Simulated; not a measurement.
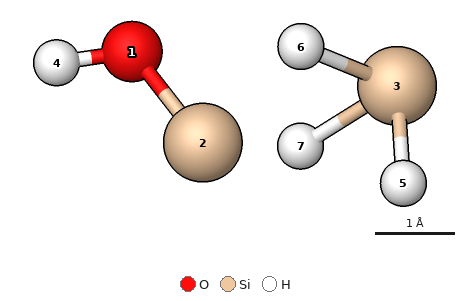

**Figure 1.** The starting structure (ball-and-stick view, seen at a tilt; atoms are numbered from 1 in the order of the input).

## Run report: Si₂H₄O, geometry relaxation

System: Si₂H₄O.
Method: RKS PBE0-D4/def2-TZVP.

Figures and captions count atoms from 1; the log counts them from 0 in places.

Output
```
Functional definition: PBE0
  name "PBE0"
  cite "Adamo & Barone, J. Chem. Phys. 110, 6158 (1999) doi:10.1063/1.478522"
  cite "Perdew, Burke & Ernzerhof, Phys. Rev. Lett. 77, 3865 (1996) doi:10.1103/PhysRevLett.77.3865"
  parent pbe
  parameter a = 0.25
  parameter kappa = 0.804
  parameter beta = 0.06672455060314922
  exchange = (1 - a)*pbe_x(kappa = kappa, mu = beta*pi^2/3) + a*exact_x
  correlation = pbe_c(beta = beta)
863 factors; their error is unknown
mean field evaluation 1: about -17853.6797 eV, gradient 5.3e1 eV
mean field evaluation 2: about -17834.3782 eV, gradient 1.1e2 eV
mean field evaluation 4: about -17858.5548 eV, gradient 3.5e0 eV
mean field evaluation 8: about -17858.5948 eV, gradient 5.1e-2 eV
mean field evaluation 16: about -17858.6648 eV, gradient 5.7e-5 eV
mean field -17858.66483673 eV, -656.2938277119 hartree, gradient 5.7e-5 eV, S^2 0.000000; 0 other end points of the search recorded, 0 dependent functions left out
the calculation of the forces begins
reference -17858.66486394 eV, -656.2938287121 hartree; 20, 20 occupied and 109, 109 virtual orbitals, 863 factors
relax step   1: F+E_penalty+E_count = -17858.78941993 eV  Δ(F+E_penalty+E_count) = +0.000e0 eV  max|allowed force component| = 8.808e-1 eV/Å  Δτ_max = 0.0000 Å  (26 SCF iters, accepted)
these checks for a lower state are left out or cut short: starts, cluster_reference, orbital_swaps, neighbouring_geometries, increment
863 factors; their error is unknown
mean field -17858.69543290 eV, -656.2949521004 hartree, gradient 1.1e-5 eV, S^2 0.000000; 0 other end points of the search recorded, 0 dependent functions left out
the calculation of the forces begins
reference -17858.69546007 eV, -656.2949530989 hartree; 20, 20 occupied and 109, 109 virtual orbitals, 863 factors
relax step   2: F+E_penalty+E_count = -17858.81781085 eV  Δ(F+E_penalty+E_count) = -2.839e-2 eV  max|allowed force component| = 5.049e-1 eV/Å  Δτ_max = 0.0549 Å  (30 SCF iters, accepted)
these checks for a lower state are left out or cut short: starts, cluster_reference, orbital_swaps, neighbouring_geometries, increment
863 factors; their error is unknown
mean field -17858.70398143 eV, -656.2952662531 hartree, gradient 1.0e-5 eV, S^2 0.000000; 0 other end points of the search recorded, 0 dependent functions left out
the calculation of the forces begins
reference -17858.70400849 eV, -656.2952672478 hartree; 20, 20 occupied and 109, 109 virtual orbitals, 863 factors
relax step   3: F+E_penalty+E_count = -17858.82508705 eV  Δ(F+E_penalty+E_count) = -7.276e-3 eV  max|allowed force component| = 1.854e-1 eV/Å  Δτ_max = 0.0174 Å  (30 SCF iters, accepted)
these checks for a lower state are left out or cut short: starts, cluster_reference, orbital_swaps, neighbouring_geometries, increment
863 factors; their error is unknown
mean field evaluation 32: about -17858.6356 eV, gradient 7.9e-4 eV
mean field -17858.70546654 eV, -656.2953208300 hartree, gradient 1.0e-5 eV, S^2 0.000000; 0 other end points of the search recorded, 0 dependent functions left out
the calculation of the forces begins
reference -17858.70549359 eV, -656.2953218241 hartree; 20, 20 occupied and 109, 109 virtual orbitals, 863 factors
relax step   4: F+E_penalty+E_count = -17858.82671276 eV  Δ(F+E_penalty+E_count) = -1.626e-3 eV  max|allowed force component| = 1.003e-1 eV/Å  Δτ_max = 0.0048 Å  (31 SCF iters, accepted)
these checks for a lower state are left out or cut short: starts, cluster_reference, orbital_swaps, neighbouring_geometries, increment
863 factors; their error is unknown
mean field -17858.70635526 eV, -656.2953534899 hartree, gradient 1.0e-5 eV, S^2 0.000000; 0 other end points of the search recorded, 0 dependent functions left out
the calculation of the forces begins
reference -17858.70638232 eV, -656.2953544843 hartree; 20, 20 occupied and 109, 109 virtual orbitals, 863 factors
relax step   5: F+E_penalty+E_count = -17858.82763967 eV  Δ(F+E_penalty+E_count) = -9.269e-4 eV  max|allowed force component| = 8.444e-2 eV/Å  Δτ_max = 0.0156 Å  (31 SCF iters, accepted)
these checks for a lower state are left out or cut short: starts, cluster_reference, orbital_swaps, neighbouring_geometries, increment
863 factors; their error is unknown
mean field -17858.70644469 eV, -656.2953567764 hartree, gradient 1.0e-5 eV, S^2 0.000000; 0 other end points of the search recorded, 0 dependent functions left out
the calculation of the forces begins
reference -17858.70647176 eV, -656.2953577712 hartree; 20, 20 occupied and 109, 109 virtual orbitals, 863 factors
relax step   6: F+E_penalty+E_count = -17858.82798736 eV  Δ(F+E_penalty+E_count) = -3.477e-4 eV  max|allowed force component| = 1.478e-2 eV/Å  Δτ_max = 0.0040 Å  (33 SCF iters, accepted)
these checks for a lower state are left out or cut short: starts, cluster_reference, orbital_swaps, neighbouring_geometries, increment
863 factors; their error is unknown
mean field -17858.70644391 eV, -656.2953567478 hartree, gradient 1.8e-5 eV, S^2 0.000000; 0 other end points of the search recorded, 0 dependent functions left out
the calculation of the forces begins
reference -17858.70647098 eV, -656.2953577426 hartree; 20, 20 occupied and 109, 109 virtual orbitals, 863 factors
relax step   7: F+E_penalty+E_count = -17858.82800412 eV  Δ(F+E_penalty+E_count) = -1.677e-5 eV  max|allowed force component| = 5.904e-3 eV/Å  Δτ_max = 0.0015 Å  (23 SCF iters, accepted)
these checks for a lower state are left out or cut short: starts, cluster_reference, orbital_swaps, neighbouring_geometries, increment
863 factors; their error is unknown
mean field -17858.70647043 eV, -656.2953577222 hartree, gradient 1.4e-5 eV, S^2 0.000000; 0 other end points of the search recorded, 0 dependent functions left out
the calculation of the forces begins
reference -17858.70649750 eV, -656.2953587169 hartree; 20, 20 occupied and 109, 109 virtual orbitals, 863 factors
relax step   8: F+E_penalty+E_count = -17858.82801835 eV  Δ(F+E_penalty+E_count) = -1.423e-5 eV  max|allowed force component| = 3.116e-3 eV/Å  Δτ_max = 0.0036 Å  (23 SCF iters, accepted)
863 factors; their error is unknown
mean field evaluation 64: about -17858.6362 eV, gradient 2.0e-1 eV
```

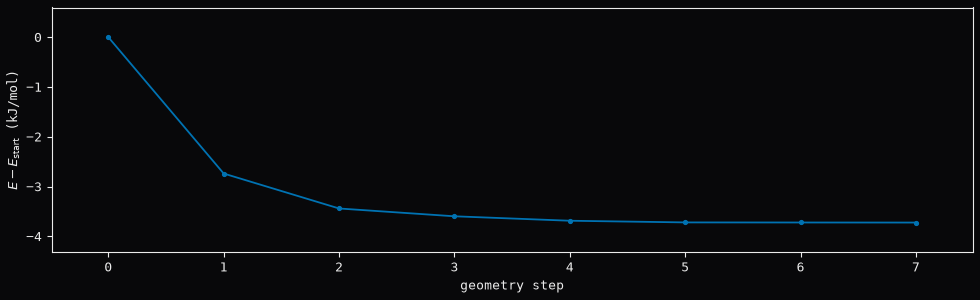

**Figure 2.** Progress of the relaxation, step by step (the first geometry is step 0 here and step 1 in the log).

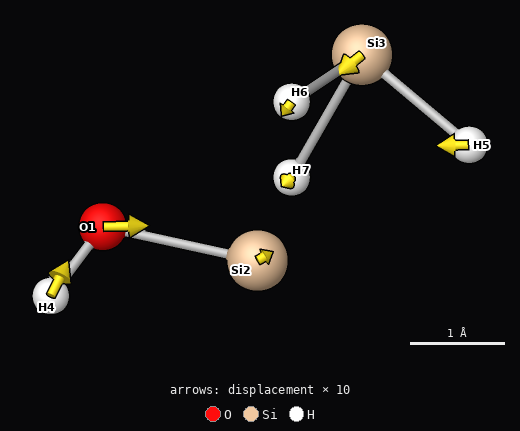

**Figure 3.** The starting structure with the displacements as yellow arrows, magnified 10 times (ball-and-stick view, seen at an oblique angle). The two geometries are laid on each other by the best rigid fit. After 7 geometry steps the energy has fallen by 3.72 kJ/mol. The largest force component goes from 0.88 to 0.0031 eV/Å. The largest move after the best rigid fit is that of O1, 0.052 Å. Largest moves by element: O 0.052 Å, H 0.047 Å, Si 0.038 Å. Among the contacts that change: O1–Si2 1.700 → 1.665 Å, Si3–H5 1.548 → 1.525 Å, Si3–H6 1.625 → 1.605 Å, O1–H4 0.975 → 0.960 Å. Among the angles that change: Si2–O1–H4 111.3° → 114.4°. (Atoms are counted from 1 in the order of the input.)

```
mean field -17858.70647043 eV, -656.2953577222 hartree, gradient 1.5e-5 eV, S^2 0.000000; 1 other end points of the search recorded, 0 dependent functions left out
the calculation of the forces begins
reference -17858.70649750 eV, -656.2953587169 hartree; 20, 20 occupied and 109, 109 virtual orbitals, 863 factors
Total energy: -17858.82804542 eV, -656.2998255207 hartree
Atom 0 at    -0.924687    -1.402751    -0.063403 Å, force    -0.000847    -0.000930    -0.000951 eV/Å
Atom 1 at    -0.023245    -0.375383     0.887260 Å, force     0.000209    -0.000025     0.000886 eV/Å
Atom 2 at     0.698758     1.398752    -0.833956 Å, force     0.000087     0.001328    -0.003116 eV/Å
Atom 3 at    -1.294949    -2.153997     0.405485 Å, force    -0.000152    -0.000258     0.000036 eV/Å
Atom 4 at     1.294406     1.802941     0.511023 Å, force     0.000256     0.000126     0.000715 eV/Å
Atom 5 at    -0.626418     1.007888    -0.016321 Å, force     0.000492    -0.000290     0.001146 eV/Å
Atom 6 at     1.095065    -0.107222    -0.443600 Å, force    -0.000045     0.000049     0.001284 eV/Å
Dipole moment:    -0.122207    -0.264207     0.197180 e Å
```

Trajectory as extended XYZ (Å, eV, eV/Å), 8 frames, from step=1 to step=8
```
7
Properties=species:S:1:pos:R:3:forces:R:3 step=1 energy=-17858.78942
O    -0.9541   -1.4411   -0.0817    0.2560   0.0578   0.8808
Si   -0.0340   -0.3931    0.8905   -0.3484  -0.2509  -0.7494
Si    0.7163    1.4304   -0.8460   -0.0213  -0.2137   0.4719
H    -1.3082   -2.1867    0.4371    0.2320   0.5122  -0.4016
H     1.3156    1.8306    0.5240   -0.1214  -0.0888  -0.2567
H    -0.6255    1.0269   -0.0235    0.1140  -0.0811  -0.0003
H     1.1089   -0.0967   -0.4540   -0.1109   0.0645   0.0554
7
Properties=species:S:1:pos:R:3:forces:R:3 step=2 energy=-17858.81781
O    -0.9270   -1.3985   -0.0839    0.1699   0.0689   0.5049
Si   -0.0181   -0.3706    0.8955   -0.2338  -0.1943  -0.4343
Si    0.6969    1.3968   -0.8366   -0.0061  -0.0742   0.1700
H    -1.2840   -2.1416    0.4171    0.0347   0.1176  -0.1670
H     1.2897    1.7927    0.5191   -0.0171   0.0025  -0.0764
H    -0.6396    1.0095   -0.0164    0.1236  -0.0234  -0.0229
H     1.1011   -0.1181   -0.4485   -0.0713   0.1030   0.0257
7
Properties=species:S:1:pos:R:3:forces:R:3 step=3 energy=-17858.82509
O    -0.9300   -1.4053   -0.0780    0.1525   0.1644   0.1854
Si   -0.0226   -0.3711    0.8787   -0.1263  -0.1598  -0.0919
Si    0.7000    1.3986   -0.8285    0.0134   0.0389  -0.0469
H    -1.2839   -2.1437    0.4230   -0.0445  -0.0545  -0.0368
H     1.2922    1.7961    0.5201   -0.0069  -0.0103  -0.0009
H    -0.6300    1.0059   -0.0205    0.0087   0.0089  -0.0052
H     1.0932   -0.1103   -0.4482    0.0030   0.0126  -0.0038
7
Properties=species:S:1:pos:R:3:forces:R:3 step=4 energy=-17858.82671
O    -0.9280   -1.4038   -0.0741    0.0558   0.0477   0.1003
Si   -0.0247   -0.3750    0.8803   -0.0281  -0.0292  -0.0372
Si    0.7008    1.4005   -0.8303    0.0030   0.0168  -0.0318
H    -1.2853   -2.1449    0.4207   -0.0388  -0.0439  -0.0417
H     1.2915    1.7956    0.5184    0.0054   0.0037   0.0120
H    -0.6261    1.0051   -0.0211   -0.0209   0.0168   0.0048
H     1.0909   -0.1071   -0.4473    0.0236  -0.0120  -0.0063
7
Properties=species:S:1:pos:R:3:forces:R:3 step=5 energy=-17858.82764
O    -0.9260   -1.4046   -0.0641    0.0594   0.0841   0.0197
Si   -0.0215   -0.3710    0.8830   -0.0541  -0.0844   0.0025
Si    0.7006    1.4011   -0.8326   -0.0003   0.0112  -0.0304
H    -1.2933   -2.1532    0.4101   -0.0115  -0.0243   0.0170
H     1.2926    1.7985    0.5154    0.0028   0.0014   0.0078
H    -0.6254    1.0059   -0.0195   -0.0162   0.0177  -0.0038
H     1.0919   -0.1065   -0.4458    0.0199  -0.0057  -0.0128
7
Properties=species:S:1:pos:R:3:forces:R:3 step=6 energy=-17858.82799
O    -0.9249   -1.4033   -0.0627   -0.0059  -0.0074  -0.0046
Si   -0.0230   -0.3741    0.8851    0.0031  -0.0009   0.0148
Si    0.7002    1.4009   -0.8336   -0.0030  -0.0050   0.0010
H    -1.2940   -2.1538    0.4086    0.0017   0.0041  -0.0040
H     1.2930    1.7995    0.5144    0.0008   0.0020  -0.0021
H    -0.6269    1.0080   -0.0190    0.0032   0.0026  -0.0029
H     1.0944   -0.1070   -0.4462    0.0002   0.0045  -0.0022
7
Properties=species:S:1:pos:R:3:forces:R:3 step=7 energy=-17858.82800
O    -0.9247   -1.4030   -0.0627   -0.0018  -0.0025  -0.0005
Si   -0.0229   -0.3745    0.8865    0.0003   0.0008  -0.0008
Si    0.6999    1.4004   -0.8338   -0.0032  -0.0059   0.0025
H    -1.2944   -2.1539    0.4073    0.0005   0.0013  -0.0013
H     1.2934    1.8004    0.5135    0.0013   0.0022  -0.0007
H    -0.6266    1.0078   -0.0186    0.0010   0.0023   0.0005
H     1.0943   -0.1070   -0.4457    0.0018   0.0018   0.0003
7
Properties=species:S:1:pos:R:3:forces:R:3 step=8 energy=-17858.82802
O    -0.9247   -1.4028   -0.0634   -0.0008  -0.0009  -0.0010
Si   -0.0232   -0.3754    0.8873    0.0002   0.0000   0.0009
Si    0.6988    1.3988   -0.8340    0.0001   0.0013  -0.0031
H    -1.2949   -2.1540    0.4055   -0.0002  -0.0003   0.0000
H     1.2944    1.8029    0.5110    0.0003   0.0001   0.0007
H    -0.6264    1.0079   -0.0163    0.0005  -0.0003   0.0011
H     1.0951   -0.1072   -0.4436    0.0000   0.0000   0.0013
```

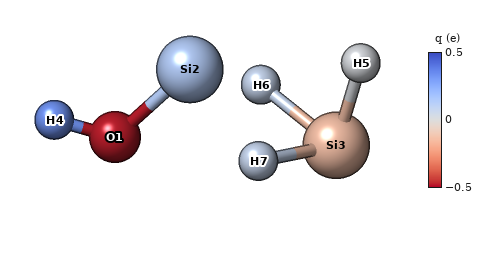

**Figure 4.** Mulliken charges, as the colour of each atom (ball-and-stick view, seen at a tilt; atoms are numbered from 1 in the order of the input). By element: O −0.47, Si −0.13 to +0.13 and H +0.01 to +0.32 e.

The run was set up as follows.

The input
```yaml
crystal:
  periodic: [false, false, false]
  atoms:
    - {symbol: O, position_ang: [-0.954107, -1.441147, -0.081688]}
    - {symbol: Si, position_ang: [-0.033999, -0.393121, 0.890549]}
    - {symbol: Si, position_ang: [0.716269, 1.430365, -0.845956]}
    - {symbol: H, position_ang: [-1.308181, -2.186690, 0.437092]}
    - {symbol: H, position_ang: [1.315612, 1.830592, 0.523995]}
    - {symbol: H, position_ang: [-0.625542, 1.026891, -0.023512]}
    - {symbol: H, position_ang: [1.108877, -0.096662, -0.453992]}
basis:
  gaussian: {orbitals: def2-TZVP}
hamiltonian: {xc: pbe0, dispersion: d4}
relax: {f_tol: 0.005, max_steps: 200}
```

Command:
```bash
dft run in.yaml --threads 2 --pin off --events-out ev --progress --plain --max-ram 4352MiB
```

Summary

| quantity | value |
| --- | --- |
| outcome | converged |
| total energy | −17858.8280 eV |
| mean-field energy | −17858.7065 eV |
| dispersion energy | −0.1215 eV |
| SCF solution under orbital rotations | stable |
| largest force (length of the vector) at the end | 0.003 eV/Å |
| dipole moment | 1.69 D |
| hardware | 2 threads of Arm Neoverse V1, 23 GiB of memory available, shared host |
| wall time | 19 s (CPU time 35 s) |
| peak memory | 0.22 GiB |
